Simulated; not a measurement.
# NbRu: biaxial against axial strain

Aim: for NbRu, strain the cell in the xy plane and along z independently.

Program: an electronic-structure code. Level of theory: DFT r2SCAN, scalar-relativistic, plane waves, PAW. These are calculated values, not measurements.

## (1) The structure to begin with

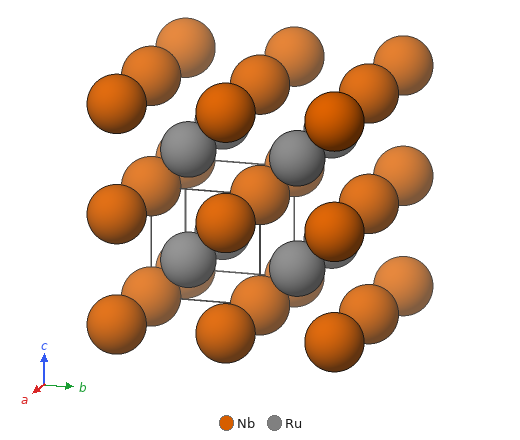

The starting structure, seen slightly off an axis (niobium orange, ruthenium grey). 2×2×2 cells are drawn. Atoms on the faces are drawn again on the opposite ones.

Structure file:

```cif
data_structure
_symmetry_space_group_name_H-M 'P 1'
_symmetry_Int_Tables_number 1
_cell_length_a 3.1840
_cell_length_b 3.1840
_cell_length_c 3.1840
_cell_angle_alpha 90.000
_cell_angle_beta 90.000
_cell_angle_gamma 90.000
_cell_volume 32.28
loop_
_atom_site_label
_atom_site_type_symbol
_atom_site_fract_x
_atom_site_fract_y
_atom_site_fract_z
_atom_site_occupancy
Nb1 Nb 0.00000 0.00000 0.00000 1
Ru1 Ru 0.50000 0.50000 0.50000 1
```

The cell is taken as given, not relaxed at this level.

## (2) The reference cell

Reference values: F = -10454.7436 eV; pressure -5.49 GPa; largest force 0.000 eV/Å; gap on the mesh none (metal). It was computed beforehand with the settings of the runs below.

## (3) Next: biaxial against axial strain

The cell is strained by p along both x and y and by q along z, with fractional coordinates fixed.

## (4) p = -0.080, q = -0.080

input.yaml

```yaml
crystal:
  lattice:
    - [2.92928, 0.0, 0.0]
    - [0.0, 2.92928, 0.0]
    - [0.0, 0.0, 2.92928]
  atoms:
    - { symbol: Nb, position: [0.0, 0.0, 0.0] }
    - { symbol: Ru, position: [0.5, 0.5, 0.5] }
basis:
  ecutwfc: 500
kpoints:
  mp_grid: { grid: [16, 16, 16] }
hamiltonian:
  xc: r2scan
scf:
  occupations: { method: gaussian, width: 0.15 }
output:
  forces: true
  stress: true
  eigenvalues: true
```

On the command line:

```
$ dft run input.yaml --threads 1 --pin off --max-ram 2560MiB --backend cpu --events-out ev --progress --plain --runs-dir out
```

Log (excerpt; [...] marks lines left out):

```text
Warning: RAYON_NUM_THREADS=1 ignored (pool sized by the plan → 1); use --threads N
[...]
Pseudopotentials: kind: paw
Pseudopotential: Nb, paw, valence charge 13, recommended cutoff 500 eV (meta_gga), Nb.paw
Pseudopotential: Ru, paw, valence charge 16, recommended cutoff 500 eV (meta_gga), Ru.paw
Functional definition: r2SCAN
[...]
Crystal: 2 atoms, lattice volume = 25.135 Å³
Basis set: ecut = 500 eV, 619 PW (Γ), exchange–correlation on 96×96×96 points (64 copies of the dense FFT grid, shifted against one another)
Bands: 19, of which v1, the nominal top of the filled ones, is band 15 counted from 1 (14 counted from 0)
Symmetry: 48 space group operations
Space group: Pm-3m (ITA 221), of the structure as read, at distance tolerance 2.9e-5 Å
k-points: 165 of 4096
[...]
SCF iter   1: F=—  HF=-10453.259534 eV  |F-HF|=—  |Δ(HF+E_count)|=         —  Δρ=1.45e-2  dr2=4.22e-2  dr2_τ=6.22e-2  ethr=1.77e-3  ⟨swp⟩=5.0  Hψ=14384  notcnv=0
[...]
SCF iter   8: F=-10453.281026 eV  HF=-10453.281026 eV  |F-HF|=4.40e-9  |Δ(HF+E_count)|=   3.91e-8  Δρ=6.61e-6  dr2=7.81e-9  dr2_τ=1.12e-9  ethr=3.45e-10  ⟨swp⟩=4.9  Hψ=10735  notcnv=0
[...]
SCF converged after 8 iterations
Free energy (F): -10453.281026 eV
[...]
E sigma→0 (E₀):  -10453.269693 eV
Entropy (-TS):   -0.022667 eV (-11.334 meV/atom)
Fermi energy:    27.343052 eV
[...]
--- Forces (eV/Å), atoms counted from 1 ---
  atom   1  Nb    -0.00000000     0.00000000     0.00000000
  atom   2  Ru     0.00000000     0.00000000     0.00000000
[...]
--- Stress (GPa, compression-positive) ---
       89.826750       0.000000       0.000000
        0.000000      89.826750       0.000000
        0.000000       0.000000      89.826750
  P = ⅓ Tr σ = 89.8267 GPa (898.267 kbar)
--- Band table (eV; the first three rows and the last of 165) ---
  k-point 0: bands = ["-48.5212", "-29.9428", "-17.7599", "-17.7599", "-17.7599", "-4.9754", "-4.9754", "-4.9754", "18.4971", "18.9868", "18.9868", "23.9973", "23.9973", "23.9973", "28.4238", "28.4238", "32.1894", "32.1894", "32.1894"]
[...]
```

Run time: 13 s. Hardware: 1 thread of Arm Neoverse V1, shared host; peak memory 0.39 GiB.

## (5) At p = -0.080, q = 0.000

input.yaml: that of step 4 with these lines changed.

```diff
@@ -4,3 +4,3 @@
     - [0.0, 2.92928, 0.0]
-    - [0.0, 0.0, 2.92928]
+    - [0.0, 0.0, 3.184]
   atoms:
```

On the command line:

```
$ dft run input.yaml --threads 1 --pin off --max-ram 2560MiB --backend cpu --events-out ev --progress --plain --runs-dir out
```

Log (excerpt; [...] marks lines left out):

```text
[...]
SCF converged after 7 iterations
Free energy (F): -10454.240279 eV
[...]
E sigma→0 (E₀):  -10454.229847 eV
Entropy (-TS):   -0.020863 eV (-10.432 meV/atom)
Fermi energy:    24.705380 eV
[...]
--- Forces (eV/Å), atoms counted from 1 ---
  atom   1  Nb     0.00000000    -0.00000000     0.00000000
  atom   2  Ru     0.00000000     0.00000000     0.00000000
[...]
--- Stress (GPa, compression-positive) ---
       47.232059       0.000000       0.000000
        0.000000      47.232059       0.000000
        0.000000       0.000000      50.098507
  P = ⅓ Tr σ = 48.1875 GPa (481.875 kbar)
--- Band table (eV; the first three rows and the last of 405) ---
  k-point 0: bands = ["-50.6941", "-32.4900", "-19.9824", "-19.8716", "-19.8716", "-7.6865", "-7.4881", "-7.4881", "16.2857", "17.3560", "17.5776", "21.6825", "21.6825", "22.5761", "25.1665", "26.5153", "29.1699", "29.3106", "29.3106"]
[...]
```

Wall time 35 s (1 thread of Arm Neoverse V1, shared host); peak memory 0.51 GiB.

## (6) At p = -0.080, q = 0.080

input.yaml: that of step 5 with these lines changed.

```diff
@@ -4,3 +4,3 @@
     - [0.0, 2.92928, 0.0]
-    - [0.0, 0.0, 3.184]
+    - [0.0, 0.0, 3.43872]
   atoms:
```

On the command line:

```
$ dft run input.yaml --threads 1 --pin off --max-ram 2560MiB --backend cpu --events-out ev --progress --plain --runs-dir out
```

Log (excerpt; [...] marks lines left out):

```text
[...]
SCF converged after 7 iterations
Free energy (F): -10454.663278 eV
[...]
E sigma→0 (E₀):  -10454.650561 eV
Entropy (-TS):   -0.025434 eV (-12.717 meV/atom)
Fermi energy:    22.309317 eV
[...]
--- Forces (eV/Å), atoms counted from 1 ---
  atom   1  Nb    -0.00000000     0.00000000     0.00000000
  atom   2  Ru     0.00000000     0.00000000     0.00000000
[...]
--- Stress (GPa, compression-positive) ---
       21.659238       0.000000       0.000000
        0.000000      21.659238       0.000000
        0.000000       0.000000      13.757010
  P = ⅓ Tr σ = 19.0252 GPa (190.252 kbar)
--- Band table (eV; the first three rows and the last of 405) ---
  k-point 0: bands = ["-52.5917", "-34.7008", "-21.8936", "-21.7149", "-21.7149", "-9.9554", "-9.6645", "-9.6645", "14.4591", "15.9731", "16.3550", "19.8474", "19.8474", "21.2704", "22.4200", "24.4688", "26.6563", "26.8424", "26.8424"]
[...]
```

Wall time 32 s (1 thread of Arm Neoverse V1, shared host); peak memory 0.52 GiB.

## (7) At p = 0.000, q = -0.080

input.yaml: that of step 6 with these lines changed.

```diff
@@ -2,5 +2,5 @@
   lattice:
-    - [2.92928, 0.0, 0.0]
-    - [0.0, 2.92928, 0.0]
-    - [0.0, 0.0, 3.43872]
+    - [3.184, 0.0, 0.0]
+    - [0.0, 3.184, 0.0]
+    - [0.0, 0.0, 2.92928]
   atoms:
```

On the command line:

```
$ dft run input.yaml --threads 1 --pin off --max-ram 2560MiB --backend cpu --events-out ev --progress --plain --runs-dir out
```

Log (excerpt; [...] marks lines left out):

```text
[...]
SCF converged after 7 iterations
Free energy (F): -10454.671034 eV
[...]
E sigma→0 (E₀):  -10454.657879 eV
Entropy (-TS):   -0.026310 eV (-13.155 meV/atom)
Fermi energy:    22.466828 eV
[...]
--- Forces (eV/Å), atoms counted from 1 ---
  atom   1  Nb    -0.00000000     0.00000000     0.00000000
  atom   2  Ru     0.00000000    -0.00000000     0.00000000
[...]
--- Stress (GPa, compression-positive) ---
       15.648109       0.000000       0.000000
        0.000000      15.648109       0.000000
        0.000000       0.000000      19.763201
  P = ⅓ Tr σ = 17.0198 GPa (170.198 kbar)
--- Band table (eV; the first three rows and the last of 405) ---
  k-point 0: bands = ["-52.8113", "-34.8108", "-22.0623", "-22.0623", "-21.9003", "-9.9856", "-9.9856", "-9.7607", "14.3089", "15.8851", "16.1026", "19.3547", "20.3153", "20.3153", "22.8564", "24.1929", "26.5241", "26.5241", "26.5947"]
[...]
```

Wall time 29 s (1 thread of Arm Neoverse V1, shared host); peak memory 0.55 GiB.

## (8) At p = 0.000, q = 0.080

input.yaml: that of step 7 with these lines changed.

```diff
@@ -4,3 +4,3 @@
     - [0.0, 3.184, 0.0]
-    - [0.0, 0.0, 2.92928]
+    - [0.0, 0.0, 3.43872]
   atoms:
```

On the command line:

```
$ dft run input.yaml --threads 1 --pin off --max-ram 2560MiB --backend cpu --events-out ev --progress --plain --runs-dir out
```

Log (excerpt; [...] marks lines left out):

```text
[...]
SCF converged after 7 iterations
Free energy (F): -10454.573430 eV
[...]
E sigma→0 (E₀):  -10454.559546 eV
Entropy (-TS):   -0.027770 eV (-13.885 meV/atom)
Fermi energy:    18.578731 eV
[...]
--- Forces (eV/Å), atoms counted from 1 ---
  atom   1  Nb    -0.00000000    -0.00000000     0.00000000
  atom   2  Ru     0.00000000    -0.00000000     0.00000000
[...]
--- Stress (GPa, compression-positive) ---
      -21.192518       0.000000       0.000000
        0.000000     -21.192518       0.000000
        0.000000       0.000000     -17.684038
  P = ⅓ Tr σ = -20.0230 GPa (-200.230 kbar)
--- Band table (eV; the first three rows and the last of 405) ---
  k-point 0: bands = ["-56.4747", "-38.9805", "-25.6457", "-25.6452", "-25.6452", "-14.1691", "-14.0802", "-14.0802", "11.0630", "13.3472", "13.4733", "16.3524", "16.3524", "16.9176", "19.0355", "19.9186", "21.7560", "21.8249", "21.8249"]
[...]
```

Wall time 33 s (1 thread of Arm Neoverse V1, shared host); peak memory 0.59 GiB.

## (9) Point p = 0.080, q = -0.080

input.yaml: that of step 8 with these lines changed.

```diff
@@ -2,5 +2,5 @@
   lattice:
-    - [3.184, 0.0, 0.0]
-    - [0.0, 3.184, 0.0]
-    - [0.0, 0.0, 3.43872]
+    - [3.43872, 0.0, 0.0]
+    - [0.0, 3.43872, 0.0]
+    - [0.0, 0.0, 2.92928]
   atoms:
```

On the command line:

```
$ dft run input.yaml --threads 1 --pin off --max-ram 2560MiB --backend cpu --events-out ev --progress --plain --runs-dir out
```

Log (excerpt; [...] marks lines left out):

```text
Warning: RAYON_NUM_THREADS=1 ignored (pool sized by the plan → 1); use --threads N
[...]
[... 4 set-up lines as earlier in the session ...]
[...]
Crystal: 2 atoms, lattice volume = 34.638 Å³
Basis set: ecut = 500 eV, 883 PW (Γ), exchange–correlation on 108×108×96 points (64 copies of the dense FFT grid, shifted against one another)
Bands: 19, of which v1, the nominal top of the filled ones, is band 15 counted from 1 (14 counted from 0)
Symmetry: 16 space group operations
Space group: P4/mmm (ITA 123), of the structure as read, at distance tolerance 3.3e-5 Å
k-points: 405 of 4096
[...]
SCF iter   1: F=—  HF=-10454.483071 eV  |F-HF|=—  |Δ(HF+E_count)|=         —  Δρ=1.75e-2  dr2=1.96e-1  dr2_τ=2.95e-2  ethr=1.77e-3  ⟨swp⟩=4.5  Hψ=31282  notcnv=0
[...]
SCF iter   8: F=-10454.473376 eV  HF=-10454.473376 eV  |F-HF|=3.67e-9  |Δ(HF+E_count)|=   2.80e-9  Δρ=4.10e-6  dr2=6.13e-9  dr2_τ=6.01e-10  ethr=3.45e-10  ⟨swp⟩=4.3  Hψ=26988  notcnv=0
[...]
SCF converged after 8 iterations
Free energy (F): -10454.473376 eV
[...]
E sigma→0 (E₀):  -10454.459582 eV
Entropy (-TS):   -0.027588 eV (-13.794 meV/atom)
Fermi energy:    18.484947 eV
[...]
--- Forces (eV/Å), atoms counted from 1 ---
  atom   1  Nb    -0.00000000    -0.00000000     0.00000000
  atom   2  Ru     0.00000000    -0.00000000     0.00000000
[...]
--- Stress (GPa, compression-positive) ---
      -22.942856       0.000000       0.000000
        0.000000     -22.942856       0.000000
        0.000000       0.000000      -8.146402
  P = ⅓ Tr σ = -18.0107 GPa (-180.107 kbar)
--- Band table (eV; the first three rows and the last of 405) ---
  k-point 0: bands = ["-56.2721", "-38.7844", "-25.5236", "-25.5236", "-25.2558", "-14.0050", "-14.0050", "-13.6425", "11.2001", "13.3845", "13.6693", "15.7650", "17.3618", "17.3618", "18.4187", "20.4918", "22.0894", "22.0981", "22.0981"]
[...]
```

It took 40 s on 1 thread of Arm Neoverse V1, shared host; peak memory 0.6 GiB.

## (10) Point p = 0.080, q = 0.000

input.yaml: that of step 9 with these lines changed.

```diff
@@ -4,3 +4,3 @@
     - [0.0, 3.43872, 0.0]
-    - [0.0, 0.0, 2.92928]
+    - [0.0, 0.0, 3.184]
   atoms:
```

On the command line:

```
$ dft run input.yaml --threads 1 --pin off --max-ram 2560MiB --backend cpu --events-out ev --progress --plain --runs-dir out
```

Log (excerpt; [...] marks lines left out):

```text
[...]
SCF converged after 8 iterations
Free energy (F): -10454.103459 eV
[...]
E sigma→0 (E₀):  -10454.084271 eV
Entropy (-TS):   -0.038376 eV (-19.188 meV/atom)
Fermi energy:    16.903560 eV
[...]
--- Forces (eV/Å), atoms counted from 1 ---
  atom   1  Nb     0.00000000    -0.00000000     0.00000000
  atom   2  Ru     0.00000000     0.00000000     0.00000000
[...]
--- Stress (GPa, compression-positive) ---
      -30.126711       0.000000       0.000000
        0.000000     -30.126711       0.000000
        0.000000       0.000000     -28.933106
  P = ⅓ Tr σ = -29.7288 GPa (-297.288 kbar)
--- Band table (eV; the first three rows and the last of 405) ---
  k-point 0: bands = ["-58.0339", "-40.7705", "-27.2226", "-27.2226", "-27.1490", "-15.9417", "-15.9417", "-15.8310", "9.7348", "12.2192", "12.3323", "14.6353", "15.2717", "15.2717", "17.2933", "18.1690", "19.7833", "19.7833", "19.8006"]
[...]
```

It took 42 s on 1 thread of Arm Neoverse V1, shared host; peak memory 0.62 GiB.

## (11) At p = 0.080, q = 0.080

input.yaml: that of step 10 with these lines changed.

```diff
@@ -4,3 +4,3 @@
     - [0.0, 3.43872, 0.0]
-    - [0.0, 0.0, 3.184]
+    - [0.0, 0.0, 3.43872]
   atoms:
```

On the command line:

```
$ dft run input.yaml --threads 1 --pin off --max-ram 2560MiB --backend cpu --events-out ev --progress --plain --runs-dir out
```

Log (excerpt; [...] marks lines left out):

```text
[...]
SCF converged after 8 iterations
Free energy (F): -10453.465670 eV
[...]
E sigma→0 (E₀):  -10453.439180 eV
Entropy (-TS):   -0.052979 eV (-26.489 meV/atom)
Fermi energy:    15.446348 eV
[...]
--- Forces (eV/Å), atoms counted from 1 ---
  atom   1  Nb    -0.00000000     0.00000000     0.00000000
  atom   2  Ru     0.00000000    -0.00000000     0.00000000
[...]
--- Stress (GPa, compression-positive) ---
      -35.968119       0.000000       0.000000
        0.000000     -35.968119       0.000000
        0.000000       0.000000     -35.968119
  P = ⅓ Tr σ = -35.9681 GPa (-359.681 kbar)
--- Band table (eV; the first three rows and the last of 165) ---
  k-point 0: bands = ["-59.5124", "-42.4558", "-28.6733", "-28.6733", "-28.6733", "-17.5974", "-17.5974", "-17.5974", "8.5275", "11.2031", "11.2031", "13.6298", "13.6298", "13.6298", "16.1465", "16.1465", "17.8864", "17.8864", "17.8864"]
[...]
```

Wall time 20 s (1 thread of Arm Neoverse V1, shared host); peak memory 0.49 GiB.

## (12) p = -0.080, q = -0.040

input.yaml: that of step 11 with these lines changed.

```diff
@@ -2,5 +2,5 @@
   lattice:
-    - [3.43872, 0.0, 0.0]
-    - [0.0, 3.43872, 0.0]
-    - [0.0, 0.0, 3.43872]
+    - [2.92928, 0.0, 0.0]
+    - [0.0, 2.92928, 0.0]
+    - [0.0, 0.0, 3.05664]
   atoms:
```

On the command line:

```
$ dft run input.yaml --threads 1 --pin off --max-ram 2560MiB --backend cpu --events-out ev --progress --plain --runs-dir out
```

Log (excerpt; [...] marks lines left out):

```text
Warning: RAYON_NUM_THREADS=1 ignored (pool sized by the plan → 1); use --threads N
[...]
[... 4 set-up lines as earlier in the session ...]
[...]
Crystal: 2 atoms, lattice volume = 26.228 Å³
Basis set: ecut = 500 eV, 675 PW (Γ), exchange–correlation on 96×96×96 points (64 copies of the dense FFT grid, shifted against one another)
Bands: 19, of which v1, the nominal top of the filled ones, is band 15 counted from 1 (14 counted from 0)
[... 1 set-up line as earlier in the session ...]
Space group: P4/mmm (ITA 123), of the structure as read, at distance tolerance 3.0e-5 Å
k-points: 405 of 4096
[...]
SCF iter   1: F=—  HF=-10453.814211 eV  |F-HF|=—  |Δ(HF+E_count)|=         —  Δρ=1.42e-2  dr2=5.54e-2  dr2_τ=5.01e-2  ethr=1.77e-3  ⟨swp⟩=5.0  Hψ=35173  notcnv=0
[...]
SCF iter   7: F=-10453.828223 eV  HF=-10453.828223 eV  |F-HF|=4.04e-8  |Δ(HF+E_count)|=   7.54e-7  Δρ=1.68e-5  dr2=6.09e-8  dr2_τ=2.06e-8  ethr=3.45e-10  ⟨swp⟩=4.1  Hψ=36008  notcnv=0
[...]
SCF converged after 7 iterations
Free energy (F): -10453.828223 eV
[...]
E sigma→0 (E₀):  -10453.817189 eV
Entropy (-TS):   -0.022068 eV (-11.034 meV/atom)
Fermi energy:    26.011046 eV
[...]
--- Forces (eV/Å), atoms counted from 1 ---
  atom   1  Nb     0.00000000     0.00000000     0.00000000
  atom   2  Ru     0.00000000    -0.00000000     0.00000000
[...]
--- Stress (GPa, compression-positive) ---
       65.327964       0.000000       0.000000
        0.000000      65.327964       0.000000
        0.000000       0.000000      70.553176
  P = ⅓ Tr σ = 67.0697 GPa (670.697 kbar)
--- Band table (eV; the first three rows and the last of 405) ---
  k-point 0: bands = ["-49.6563", "-31.2510", "-18.9242", "-18.8642", "-18.8642", "-6.3880", "-6.2669", "-6.2669", "17.3357", "18.1346", "18.2534", "22.7656", "22.7656", "23.2640", "26.7251", "27.4918", "30.6140", "30.6919", "30.6919"]
[...]
```

Wall time 28 s (1 thread of Arm Neoverse V1, shared host); peak memory 0.53 GiB.

## (13) At p = -0.080, q = 0.040

input.yaml: that of step 12 with these lines changed.

```diff
@@ -4,3 +4,3 @@
     - [0.0, 2.92928, 0.0]
-    - [0.0, 0.0, 3.05664]
+    - [0.0, 0.0, 3.31136]
   atoms:
```

On the command line:

```
$ dft run input.yaml --threads 1 --pin off --max-ram 2560MiB --backend cpu --events-out ev --progress --plain --runs-dir out
```

Log (excerpt; [...] marks lines left out):

```text
Warning: RAYON_NUM_THREADS=1 ignored (pool sized by the plan → 1); use --threads N
[...]
[... 4 set-up lines as earlier in the session ...]
[...]
Crystal: 2 atoms, lattice volume = 28.414 Å³
Basis set: ecut = 500 eV, 717 PW (Γ), exchange–correlation on 96×96×100 points (64 copies of the dense FFT grid, shifted against one another)
Bands: 19, of which v1, the nominal top of the filled ones, is band 15 counted from 1 (14 counted from 0)
[... 1 set-up line as earlier in the session ...]
Space group: P4/mmm (ITA 123), of the structure as read, at distance tolerance 3.1e-5 Å
k-points: 405 of 4096
[...]
SCF iter   1: F=—  HF=-10454.523095 eV  |F-HF|=—  |Δ(HF+E_count)|=         —  Δρ=1.73e-2  dr2=1.51e-1  dr2_τ=3.79e-2  ethr=1.77e-3  ⟨swp⟩=5.0  Hψ=33454  notcnv=0
[...]
SCF iter   7: F=-10454.512846 eV  HF=-10454.512846 eV  |F-HF|=1.26e-10  |Δ(HF+E_count)|=   2.53e-7  Δρ=5.79e-6  dr2=5.30e-9  dr2_τ=9.36e-10  ethr=3.45e-10  ⟨swp⟩=5.6  Hψ=34025  notcnv=0
[...]
SCF converged after 7 iterations
Free energy (F): -10454.512846 eV
[...]
E sigma→0 (E₀):  -10454.501371 eV
Entropy (-TS):   -0.022950 eV (-11.475 meV/atom)
Fermi energy:    23.469084 eV
[...]
--- Forces (eV/Å), atoms counted from 1 ---
  atom   1  Nb    -0.00000000     0.00000000     0.00000000
  atom   2  Ru     0.00000000    -0.00000000    -0.00000000
[...]
--- Stress (GPa, compression-positive) ---
       33.286853      -0.000000       0.000000
       -0.000000      33.286853      -0.000000
        0.000000      -0.000000      30.540283
  P = ⅓ Tr σ = 32.3713 GPa (323.713 kbar)
--- Band table (eV; the first three rows and the last of 405) ---
  k-point 0: bands = ["-51.6772", "-33.6360", "-20.9744", "-20.8261", "-20.8261", "-8.8709", "-8.6154", "-8.6154", "15.3306", "16.6369", "16.9462", "20.7128", "20.7128", "21.9090", "23.7360", "25.5023", "27.8558", "28.0316", "28.0316"]
[...]
```

Run time: 30 s. Hardware: 1 thread of Arm Neoverse V1, shared host; peak memory 0.55 GiB.

## (14) At p = -0.040, q = -0.080

input.yaml: that of step 13 with these lines changed.

```diff
@@ -2,5 +2,5 @@
   lattice:
-    - [2.92928, 0.0, 0.0]
-    - [0.0, 2.92928, 0.0]
-    - [0.0, 0.0, 3.31136]
+    - [3.05664, 0.0, 0.0]
+    - [0.0, 3.05664, 0.0]
+    - [0.0, 0.0, 2.92928]
   atoms:
```

On the command line:

```
$ dft run input.yaml --threads 1 --pin off --max-ram 2560MiB --backend cpu --events-out ev --progress --plain --runs-dir out
```

Log (excerpt; [...] marks lines left out):

```text
[...]
SCF converged after 7 iterations
Free energy (F): -10454.224036 eV
[...]
E sigma→0 (E₀):  -10454.211569 eV
Entropy (-TS):   -0.024936 eV (-12.468 meV/atom)
Fermi energy:    24.803881 eV
[...]
--- Forces (eV/Å), atoms counted from 1 ---
  atom   1  Nb    -0.00000000    -0.00000000     0.00000000
  atom   2  Ru     0.00000000     0.00000000     0.00000000
[...]
--- Stress (GPa, compression-positive) ---
       47.710059       0.000000       0.000000
        0.000000      47.710059       0.000000
        0.000000       0.000000      46.011420
  P = ⅓ Tr σ = 47.1438 GPa (471.438 kbar)
--- Band table (eV; the first three rows and the last of 405) ---
  k-point 0: bands = ["-50.7865", "-32.4937", "-20.0332", "-20.0332", "-19.9475", "-7.6172", "-7.6172", "-7.4897", "16.2397", "17.3494", "17.4745", "21.5223", "22.0459", "22.0459", "25.4810", "26.2401", "29.1798", "29.1798", "29.2372"]
[...]
```

Run time: 34 s. Hardware: 1 thread of Arm Neoverse V1, shared host; peak memory 0.55 GiB.

[end of part 1 of 2]
